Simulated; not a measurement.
# HCl: geometry relaxation

- system: HCl
- method: RKS PBE0-D4/def2-TZVP

Figures and captions count atoms from 1; the log counts them from 0 in places.

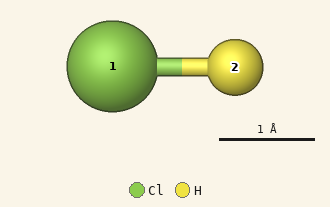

**Figure 1.** The structure as given in the input (ball-and-stick view, seen on its broad side; atoms are numbered from 1 in the order of the input).

Summary:

```csv
quantity,value
outcome,converged
total energy,−12535.3211 eV
mean-field energy,−12535.3165 eV
dispersion energy,−0.0046 eV
SCF solution under orbital rotations,stable
largest force (length of the vector) at the end,0.004 eV/Å
dipole moment,1.26 D
hardware,"4 threads of Arm Neoverse V2, 23 GiB of memory available, shared host"
peak memory,0.58 GiB
```

The input:
```yaml
crystal:
  periodic: [false, false, false]
  atoms:
    - {symbol: Cl, position_ang: [0.922408, -2.956681, 0.056046]}
    - {symbol: H, position_ang: [-0.154970, -2.256365, -0.080295]}
basis:
  gaussian: {orbitals: def2-TZVP}
hamiltonian: {xc: pbe0, dispersion: d4}
relax: {f_tol: 0.005, max_steps: 200}
```

Run as:
```bash
dft run in.yaml --threads 4 --pin off --events-out ev --progress --plain --max-ram 9574MiB
```

Output:
```
Functional definition: PBE0
  name "PBE0"
  cite "Adamo & Barone, J. Chem. Phys. 110, 6158 (1999) doi:10.1063/1.478522"
  cite "Perdew, Burke & Ernzerhof, Phys. Rev. Lett. 77, 3865 (1996) doi:10.1103/PhysRevLett.77.3865"
  parent pbe
  parameter a = 0.25
  parameter kappa = 0.804
  parameter beta = 0.06672455060314922
  exchange = (1 - a)*pbe_x(kappa = kappa, mu = beta*pi^2/3) + a*exact_x
  correlation = pbe_c(beta = beta)
312 factors; their error is unknown
mean field evaluation 1: about -12535.0558 eV, gradient 9.4e0 eV
mean field evaluation 2: about -12535.1345 eV, gradient 8.8e0 eV
mean field evaluation 4: about -12535.2750 eV, gradient 2.3e-1 eV
mean field evaluation 8: about -12535.3136 eV, gradient 5.9e-4 eV
mean field -12535.31364110 eV, -460.6642795696 hartree, gradient 4.2e-5 eV, S^2 0.000000; 0 other end points of the search recorded, 0 dependent functions left out
the calculation of the forces begins
reference -12535.31365651 eV, -460.6642801360 hartree; 9, 9 occupied and 34, 34 virtual orbitals, 312 factors
relax step   1: F+E_penalty+E_count = -12535.31822945 eV  Δ(F+E_penalty+E_count) = +0.000e0 eV  max|allowed force component| = 3.469e-1 eV/Å  Δτ_max = 0.0000 Å  (20 SCF iters, accepted)
these checks for a lower state are left out or cut short: starts, cluster_reference, orbital_swaps, neighbouring_geometries, increment
312 factors; their error is unknown
mean field evaluation 16: about -12535.3160 eV, gradient 9.4e-6 eV
mean field -12535.31599876 eV, -460.6643662121 hartree, gradient 9.7e-6 eV, S^2 0.000000; 0 other end points of the search recorded, 0 dependent functions left out
the calculation of the forces begins
reference -12535.31601413 eV, -460.6643667770 hartree; 9, 9 occupied and 34, 34 virtual orbitals, 312 factors
relax step   2: F+E_penalty+E_count = -12535.32058088 eV  Δ(F+E_penalty+E_count) = -2.351e-3 eV  max|allowed force component| = 1.418e-1 eV/Å  Δτ_max = 0.0040 Å  (25 SCF iters, accepted)
these checks for a lower state are left out or cut short: starts, cluster_reference, orbital_swaps, neighbouring_geometries, increment
312 factors; their error is unknown
mean field -12535.31645828 eV, -460.6643830991 hartree, gradient 1.0e-5 eV, S^2 0.000000; 0 other end points of the search recorded, 0 dependent functions left out
the calculation of the forces begins
reference -12535.31647362 eV, -460.6643836630 hartree; 9, 9 occupied and 34, 34 virtual orbitals, 312 factors
relax step   3: F+E_penalty+E_count = -12535.32103610 eV  Δ(F+E_penalty+E_count) = -4.552e-4 eV  max|allowed force component| = 3.135e-3 eV/Å  Δτ_max = 0.0027 Å  (24 SCF iters, accepted)
312 factors; their error is unknown
mean field evaluation 32: about -12535.1426 eV, gradient 8.7e0 eV
```

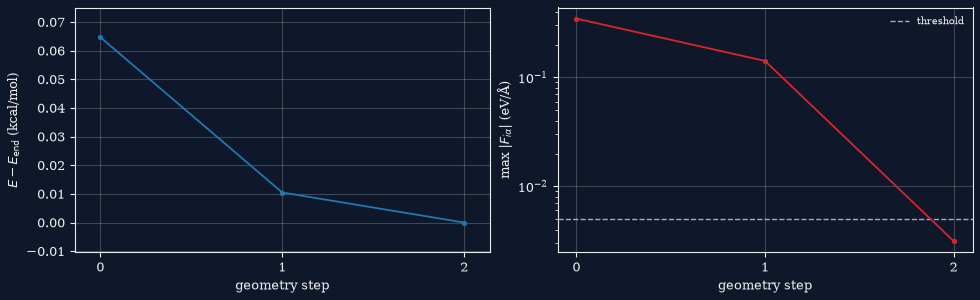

**Figure 2.** Progress of the relaxation, step by step (the first geometry is step 0 here and step 1 in the log). After 2 geometry steps the energy has fallen by 0.06 kcal/mol. The largest force component goes from 0.35 to 0.0031 eV/Å. The largest moves after the best rigid fit, 0.007 Å, are those of Cl1 and H2. Largest moves by element: Cl 0.007 Å, H 0.007 Å. Among the contacts that change: Cl1–H2 1.292 → 1.279 Å. (Atoms are counted from 1 in the order of the input.)

```
mean field -12535.31645828 eV, -460.6643830991 hartree, gradient 1.0e-5 eV, S^2 0.000000; 1 other end points of the search recorded, 0 dependent functions left out
the calculation of the forces begins
reference -12535.31647362 eV, -460.6643836630 hartree; 9, 9 occupied and 34, 34 virtual orbitals, 312 factors
Total energy: -12535.32105144 eV, -460.6645518946 hartree
Atom 0 at     0.916803    -2.953038     0.055337 Å, force     0.003135    -0.002038     0.000397 eV/Å
Atom 1 at    -0.149365    -2.260008    -0.079586 Å, force    -0.003135     0.002038    -0.000397 eV/Å
Dipole moment:    -0.218936     0.142313    -0.027706 e Å
```

Trajectory as extended XYZ (Å, eV, eV/Å), 3 frames, from step=1 to step=3:
```
2
Properties=species:S:1:pos:R:3:forces:R:3 step=1 energy=-12535.31823
Cl    0.9224   -2.9567    0.0560   -0.3469   0.2255  -0.0439
H    -0.1550   -2.2564   -0.0803    0.3469  -0.2255   0.0439
2
Properties=species:S:1:pos:R:3:forces:R:3 step=2 energy=-12535.32058
Cl    0.9191   -2.9545    0.0556   -0.1418   0.0922  -0.0179
H    -0.1516   -2.2585   -0.0799    0.1418  -0.0922   0.0179
2
Properties=species:S:1:pos:R:3:forces:R:3 step=3 energy=-12535.32104
Cl    0.9168   -2.9530    0.0553    0.0031  -0.0020   0.0004
H    -0.1494   -2.2600   -0.0796   -0.0031   0.0020  -0.0004
```

Run time: the PBE0-D4/def2-TZVP relaxation behind this (2 atoms in its input) took 0.45 s (wall time) on 4 threads of Arm Neoverse V2. The machine was shared, and the program was a development build.
